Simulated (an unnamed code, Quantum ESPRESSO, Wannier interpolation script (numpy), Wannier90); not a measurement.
# Fe3Ge: intrinsic Hall effects, part 2 of 3

Aim: the intrinsic anomalous Hall and Nernst conductivities of Fe3Ge, and how far they are converged.

unnamed code; PBE, plane waves, spinors with spin–orbit coupling; Wannier interpolation.

So far. Step 2 (SCF on spinors): The run ends ferromagnetic, in the typed pattern. Step 3 (Overlaps and projections): The run wrote the overlaps, projections and energies for the next step.

## Step 4: Berry-phase sums

Level of this step: Wannier interpolation of PBE plane-wave DFT on spinors with spin-orbit coupling, norm-conserving fully relativistic potentials; rigid bands, intrinsic parts; majority spin along the axis (Wannier interpolation script (numpy)).

Now the model is summed over the zone. Several meshes show the convergence; the finer ones use the symmetry of the state to skip equivalent points.

A script picks the subspace from the projections, lowers the spread by a short descent, and takes spin and orbital operators from the orthonormalised projections. Pairs of states closer than 0.02 eV are damped in the spin and orbital sums (the key broadening serves the optics alone). Meshes are rounded to multiples of the Wannier mesh, and the results are averaged over the point group, which imposes its zeros and equalities. The tops of the windows are set anew from the energies on the Wannier mesh. Vectors are given as (σ_yz, σ_zx, σ_xy). The axis is that of the majority spin, which the programs print as a positive magnetization (up less down electrons); the magnetic moment of electrons points against their spin, so papers that count along it give the other sign.

File berry.in:

```
seed = w
model = projections
fermi_energy = 18.37402
temperature = 100
threads = 4
electrons = 28
moments = -0.000 -0.000 2.257  -0.000 -0.000 2.257  0.000 0.000 2.257  0.000 0.000 -0.063
meshes = 15 15 15  33 33 33  48 48 48
reduce_mesh = true
outer_window = 5.99 64.87
frozen_window = 5.99 20.37
subspace_iterations = 15
spread_steps = 150
start = atomic
broadening = 0.1
plane = -0.5 -0.0 -0.5  1 0 0  0 0 1
plane_points = 61
node_window = 0.2
node_mesh = 10
tight_binding_limit = true
bands_file = bands.tsv
path = 0 0 0  0 0.5 0  0.5 0.5 0  0 0 0  0.5 0.5 0.5  0 0.5 0
check_window = 1.5
```

On the command line:

```console
$ python berry.py berry.in
```

The program printed:

```text
Wannier interpolation of Berry-phase quantities

 bands 168, functions 62, k-points 27 (3 3 3), neighbours 6
 states in the outer window: 124 to 132; frozen: 36 to 39
 subspace: Omega_I = 36.0976 A^2 after 15 iterations; least singular value of the projections 1.02e-01; spread descent 150 steps; share on the trial orbitals 0.9846
 total spread 46.2475 A^2
   n      centre (A)                     spread (A^2)
   1    0.0002    1.2131    1.8329     0.8157
   2    0.0003    2.4709    1.8436     0.8327
   3    1.8667    1.2151   -0.0001     0.8151
   4    1.8177    2.4707    0.0002     0.8328
   5    1.2133    0.0000    1.8225     0.8156
   6    1.1902   -0.0002    1.8651     0.8328
[...]
sums are averaged over 16 operations of the point group (8 with time reversal)
 Fermi level of the model for 28 electrons at 100 K: 18.3677 eV (-6 meV from the typed one)

 bands on the path within 1.5 eV of the Fermi level: miss against the run's own, r.m.s. 36.0 meV, largest 353 meV (1868 levels)
 model ready after 31 s

 anomalous Hall conductivity at the Fermi level (S/cm)
   mesh            T = 0: yz          zx          xy    |  T: yz          zx          xy       seconds   points summed
   15   15   15          0.0         0.0        27.0  |         0.0         0.0         9.6       9.9      3375
   33   33   33          0.0         0.0     -2018.3  |         0.0         0.0      -234.4       9.9      3402
   48   48   48          0.0         0.0      -142.0  |         0.0         0.0        18.2      31.4     10935
 mesh 15 15 15: spin Hall z:xy x:yz y:zx     -76.5      51.8       6.3; orbital    2099.8    2140.0    2092.6; Nernst   0.000   0.000   1.202
 mesh 33 33 33: spin Hall z:xy x:yz y:zx     -92.6     -11.8     -39.0; orbital    2162.3    2195.4    2108.7; Nernst   0.000   0.000   2.055
 mesh 48 48 48: spin Hall z:xy x:yz y:zx     -79.8      10.1     -39.0; orbital    2183.1    2208.1    2143.4; Nernst   0.000   0.000   1.276
 without the off-diagonal position elements, mesh 33 33 33, at T:         0.0         0.0      -235.9
 largest part removed by the averaging on the shifted mesh 15 15 15 (noise of model and mesh): ahc 26, shc 121, ohc 62

 at the Fermi level, T = 100 K: states below 28.001, density of states 3.514 /eV a cell
 anomalous Nernst conductivity yz zx xy (A/(m K)):     0.000     0.000     1.276
 plasma energies xx yy zz (eV):    4.461    4.461    4.452
 spin moment of the model (muB):    0.000    0.000    6.927
 orbital moment about the atoms (muB):   0.0000   0.0000   0.1963
 spin Hall conductivity ((hbar/e) S/cm); rows current, columns field
   x         0.0        0.0        0.0
             0.0        0.0       10.1
             0.0       39.0        0.0
   y         0.0        0.0      -10.1
             0.0        0.0        0.0
           -39.0        0.0        0.0
   z         0.0      -79.8        0.0
            79.8        0.0        0.0
             0.0        0.0        0.0
 orbital (atom-centred) Hall conductivity ((hbar/e) S/cm); rows current, columns field
   x         0.0        0.0        0.0
             0.0        0.0     2208.1
             0.0    -2143.4        0.0
   y         0.0        0.0    -2208.1
             0.0        0.0        0.0
          2143.4        0.0        0.0
   z         0.0     2183.1        0.0
         -2183.1        0.0        0.0
             0.0        0.0        0.0
[...]
curvature map on 61 x 61 points: largest |Omega| x y z (A^2)       35.3       87.0      110.5

 touching points of neighbouring bands within 0.2 eV: 37 found (27 s; the search isn't exhaustive)
    k (fractional)              lower band  E-EF (eV)  Chern number
  -0.4908  -0.4930  -0.0594       28      -0.109 line or unresolved
   0.4817  -0.1004  -0.4805       29      -0.140 line or unresolved
  -0.3165  -0.3162  -0.3919       29      -0.192 line or unresolved
  -0.4816  -0.0743  -0.3836       28      -0.019 line or unresolved
   0.4263   0.3293  -0.0007       29       0.112 line or unresolved
   0.4900   0.4910   0.0939       29      -0.136 line or unresolved
  -0.0673   0.4917  -0.3899       28      -0.020 line or unresolved
  -0.3093  -0.4058   0.0002       29       0.144 line or unresolved
  -0.4009  -0.3024  -0.0002       29       0.160 line or unresolved
  -0.0836   0.4950  -0.4569       29      -0.095 line or unresolved
  -0.4772  -0.0991   0.4740       28      -0.137 line or unresolved
   0.1055  -0.4945   0.4866       29      -0.156 line or unresolved
   0.4995   0.4658   0.0978       28      -0.137 line or unresolved
   0.4544   0.4936   0.0978       28      -0.129 line or unresolved
   0.4793  -0.0241  -0.4774       28      -0.088 line or unresolved
   0.3112   0.4069   0.0003       29       0.139 line or unresolved
   0.0693   0.4936   0.3916       28      -0.024 line or unresolved
  -0.4982   0.0702   0.3915       28      -0.024 line or unresolved
   0.4408  -0.4347  -0.1392       28      -0.173 line or unresolved
   0.2865   0.2862  -0.3906       29       0.075 line or unresolved
  -0.4334   0.4340  -0.1477       28      -0.184 line or unresolved
   0.0033  -0.4190  -0.4272       29       0.059 line or unresolved
   0.4797   0.0986  -0.4846       29      -0.137 line or unresolved
   0.4236   0.4316   0.1472       28      -0.170 line or unresolved
   0.0034  -0.1336   0.0061       28      -0.125 line or unresolved
  -0.4257  -0.4293  -0.1481       28      -0.172 line or unresolved
   0.4018  -0.4851  -0.0005       28      -0.015 line or unresolved
  -0.4654   0.2045   0.2084       28       0.188       -1
   0.2064   0.4918   0.2076       28       0.179 line or unresolved
   0.2752  -0.2740  -0.2706       29       0.151       +1
  -0.2765  -0.2767   0.2744       29       0.132       -1
  -0.4326  -0.4325   0.1480       28      -0.181 line or unresolved
   0.1446  -0.3853  -0.2736       28       0.196       -1
  -0.4538   0.4258   0.0040       30       0.122 line or unresolved
  -0.0373   0.4210  -0.4106       29       0.059 line or unresolved
  -0.4104   0.0417   0.4178       29       0.059       +1
   0.4175  -0.4602  -0.0013       30       0.137 line or unresolved

 done after 132 s
```

It took 2.2 min on 4 threads of Arm Neoverse V1, shared host; peak memory 0.64 GiB; 5.3 min of CPU time.

The model follows the run's bands within 1.5 eV of the Fermi energy to 36 meV r.m.s. and 353 meV at worst, inside the 50 and 400 meV that were set as limits.

Wannier model against the run's bands. Electronic bands along the path, in eV, zero at the Fermi level of the self-consistent run; # counts the bands kept:

```
point    #23    #24    #25    #26    #27    #28    #29   #30
    Γ  -1.21  -0.95  -0.56  -0.54  -0.52   0.29   0.30  0.33
    X  -1.02  -0.60  -0.53  -0.22   0.27   0.28   0.48  0.54
    M  -1.53  -0.90  -0.86  -0.10  -0.10  -0.02   0.30  0.34
    Γ  -1.21  -0.95  -0.56  -0.54  -0.52   0.29   0.30  0.33
    R  -0.82  -0.79  -0.79  -0.77  -0.75  -0.34  -0.23  0.51
    X  -1.02  -0.60  -0.53  -0.22   0.27   0.28   0.48  0.54
```

The same for DFT:

```
point    #23    #24    #25    #26    #27    #28    #29   #30
    Γ  -1.21  -0.96  -0.56  -0.54  -0.52   0.29   0.30  0.33
    X  -1.03  -0.58  -0.56  -0.22   0.25   0.25   0.51  0.55
    M  -1.49  -0.88  -0.83   0.02   0.03   0.04   0.33  0.35
    Γ  -1.21  -0.96  -0.56  -0.54  -0.52   0.29   0.30  0.33
    R  -0.84  -0.81  -0.78  -0.75  -0.70  -0.64  -0.34  0.55
    X  -1.03  -0.58  -0.56  -0.22   0.25   0.25   0.51  0.55
```

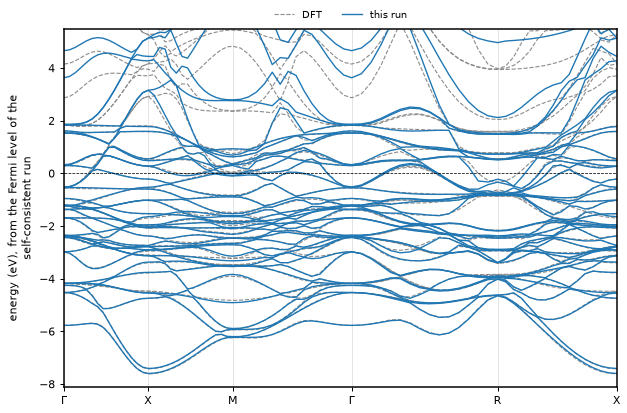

Electronic bands along the path; dashed: DFT.

On the meshes from coarse to fine the Hall conductivity along the spin axis at 100 K reads 10, -234 and 18 S/cm. The value is small, and the last step changes it by about 253.

On the meshes from coarse to fine the spin Hall component z:xy at 100 K reads -76, -93 and -80 (hbar/e) S/cm. The last step changes it by about 16 %, so the sum is not converged.

T = 100 K, mesh [48, 48, 48]. Table of anomalous Hall conductivity, xy by shift of the Fermi energy, zero at the neutral filling:

```
shift of the Fermi energy (eV)  anomalous Hall conductivity, xy (S/cm)
                          -1.4                                    -738
                          -1.2                                    -750
                          -1.0                                    -628
                          -0.8                                    -446
                          -0.6                                    -224
                          -0.4                                   -1908
                          -0.2                                    -347
                           0.0                                    18.2
                           0.2                                     2.9
                           0.4                                    -550
                           0.6                                    -142
                           0.8                                     580
                           1.0                                   -16.3
                           1.2                                    -683
                           1.4                                    -191
```

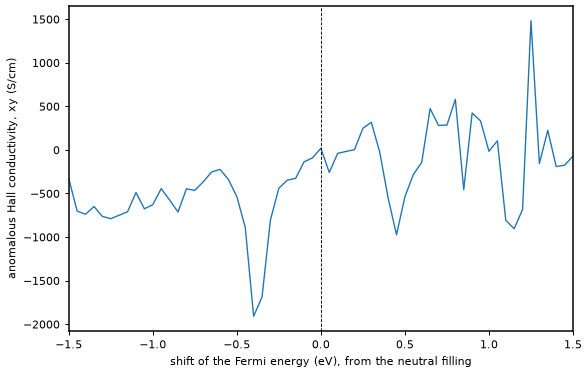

Anomalous Hall conductivity, xy against shift of the Fermi energy.

T = 100 K, mesh [48, 48, 48]. The spin Hall conductivity, z:xy by shift of the Fermi energy, zero at the neutral filling:

```
shift of the Fermi energy (eV)  spin Hall conductivity, z:xy ((hbar/e) S/cm)
                         -1.50                                            49
                         -1.25                                          -484
                         -1.00                                          -149
                         -0.75                                           4.1
                         -0.50                                          -177
                         -0.25                                          -172
                          0.00                                         -79.8
                          0.25                                          80.7
                          0.50                                         -65.9
                          0.75                                           248
                          1.00                                           385
                          1.25                                          29.4
                          1.50                                           107
```

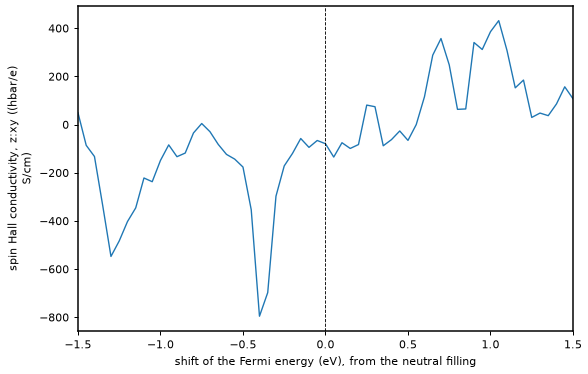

Spin Hall conductivity, z:xy against shift of the Fermi energy.

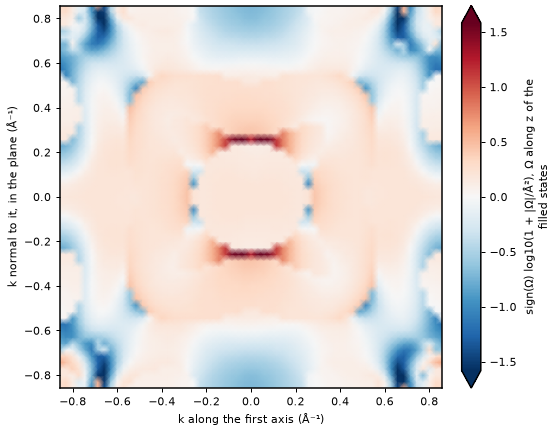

Sign(Ω) log10(1 + |Ω|/Å²), Ω along z of the filled states over k along [1.0, 0.0, 0.0] and k along [0.0, 0.0, 1.0].

Touching points found near the Fermi energy:

```
     k1       k2        k3  lower band of the model  E - EF (eV)  Chern number (0: line or unresolved)
-0.4908   -0.493   -0.0594                       28       -0.109                                     0
 0.4817  -0.1004   -0.4805                       29        -0.14                                     0
-0.3165  -0.3162   -0.3919                       29       -0.192                                     0
-0.4816  -0.0743   -0.3836                       28       -0.019                                     0
 0.4263   0.3293  -7.00e-4                       29        0.112                                     0
   0.49    0.491    0.0939                       29       -0.136                                     0
-0.0673   0.4917   -0.3899                       28        -0.02                                     0
-0.3093  -0.4058   2.00e-4                       29        0.144                                     0
-0.4009  -0.3024  -2.00e-4                       29         0.16                                     0
-0.0836    0.495   -0.4569                       29       -0.095                                     0
-0.4772  -0.0991     0.474                       28       -0.137                                     0
 0.1055  -0.4945    0.4866                       29       -0.156                                     0
 0.4995   0.4658    0.0978                       28       -0.137                                     0
 0.4544   0.4936    0.0978                       28       -0.129                                     0
 0.4793  -0.0241   -0.4774                       28       -0.088                                     0
 0.3112   0.4069   3.00e-4                       29        0.139                                     0
 0.0693   0.4936    0.3916                       28       -0.024                                     0
-0.4982   0.0702    0.3915                       28       -0.024                                     0
 0.4408  -0.4347   -0.1392                       28       -0.173                                     0
 0.2865   0.2862   -0.3906                       29        0.075                                     0
-0.4334    0.434   -0.1477                       28       -0.184                                     0
 0.0033   -0.419   -0.4272                       29        0.059                                     0
 0.4797   0.0986   -0.4846                       29       -0.137                                     0
 0.4236   0.4316    0.1472                       28        -0.17                                     0
 0.0034  -0.1336    0.0061                       28       -0.125                                     0
-0.4257  -0.4293   -0.1481                       28       -0.172                                     0
 0.4018  -0.4851  -5.00e-4                       28       -0.015                                     0
-0.4654   0.2045    0.2084                       28        0.188                                    -1
 0.2064   0.4918    0.2076                       28        0.179                                     0
 0.2752   -0.274   -0.2706                       29        0.151                                     1
-0.2765  -0.2767    0.2744                       29        0.132                                    -1
-0.4326  -0.4325     0.148                       28       -0.181                                     0
 0.1446  -0.3853   -0.2736                       28        0.196                                    -1
-0.4538   0.4258     0.004                       30        0.122                                     0
-0.0373    0.421   -0.4106                       29        0.059                                     0
-0.4104   0.0417    0.4178                       29        0.059                                     1
 0.4175  -0.4602   -0.0013                       30        0.137                                     0
```

Lorentzian half width 0.1 eV; sound only where both levels lie in the frozen window. Table of interband conductivity by photon energy:

```
photon energy (eV)  Re xx = Re yy (S/cm)  Re zz (S/cm)  Re xy (S/cm)  Im xy (S/cm)
             0.000                  2463          2550          -156             0
             0.500                  2596          2617          -275            -3
             1.000                  4406          4419          -282             6
             1.500                  9380          9380          -285          -336
             2.000                  6191          6177           -65          -246
             2.500                  5354          5351            10          -225
             3.000                  4555          4549             5          -166
             3.500                  4212          4212            33          -150
             4.000                  4668          4666            58          -139
             4.500                  5131          5126            69           -99
             5.000                  4836          4839            78           -67
             5.500                  6495          6494            79           -57
             6.000                  6580          6569            79           -56
```

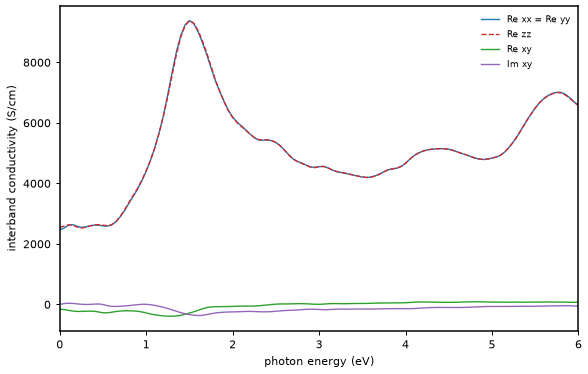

Interband conductivity against photon energy.

## Step 5: A variant

This run tests a mistake that is easy to make.

File berry.in:

```
seed = w
model = projections
fermi_energy = 18.37402
temperature = 100
threads = 4
electrons = 28
moments = -0.000 -0.000 2.257  -0.000 -0.000 2.257  0.000 0.000 2.257  0.000 0.000 -0.063
meshes = 15 15 15  33 33 33
reduce_mesh = true
outer_window = 5.99 64.87
subspace_iterations = 15
spread_steps = 150
start = atomic
broadening = 0.1
frozen_window = 5.99 39.74
bands_file = bands.tsv
path = 0 0 0  0 0.5 0  0.5 0.5 0  0 0 0  0.5 0.5 0.5  0 0.5 0
check_window = 1.5
```

On the command line:

```console
$ python berry.py berry.in
```

The program printed:

```text
Wannier interpolation of Berry-phase quantities

 bands 168, functions 62, k-points 27 (3 3 3), neighbours 6
 states in the outer window: 124 to 132; frozen: 66 to 70
 Error: more frozen states than functions at some k-point
```

Elapsed: 1.7 s, on 4 threads; peak memory 0.41 GiB.

The run ended with an error.

The program's message: “Error: more frozen states than functions at some k-point”

The change that led to it: frozen_window = "5.99 39.74".

Every frozen state needs a function of its own, and at some k-point this window holds more states than there are functions. The top of the frozen window has to come down.

(Part 2 of 3 ends here.)

[Logs and program files are shortened in this print: banners, set-up blocks, solver, clock and traceback lines can be left out without a mark of their own.]

[Logs are printed without paths, hosts, clocks, repeated set-up lines and the standing remarks that a program may print on its own settings, such as how far it seeks lower states.]

[Hosts, paths, dates, database ids (printed as entryN), source tags and the programs' standing remarks are cut or masked in the printed files.]

[Where a cell is said to come from a database of computed structures, the database is the Materials Project.]

[Lattice constants of own cells that a recipe calls measured were typed without a cited source.]

[This study's Quantum ESPRESSO runs used version 7.5.]
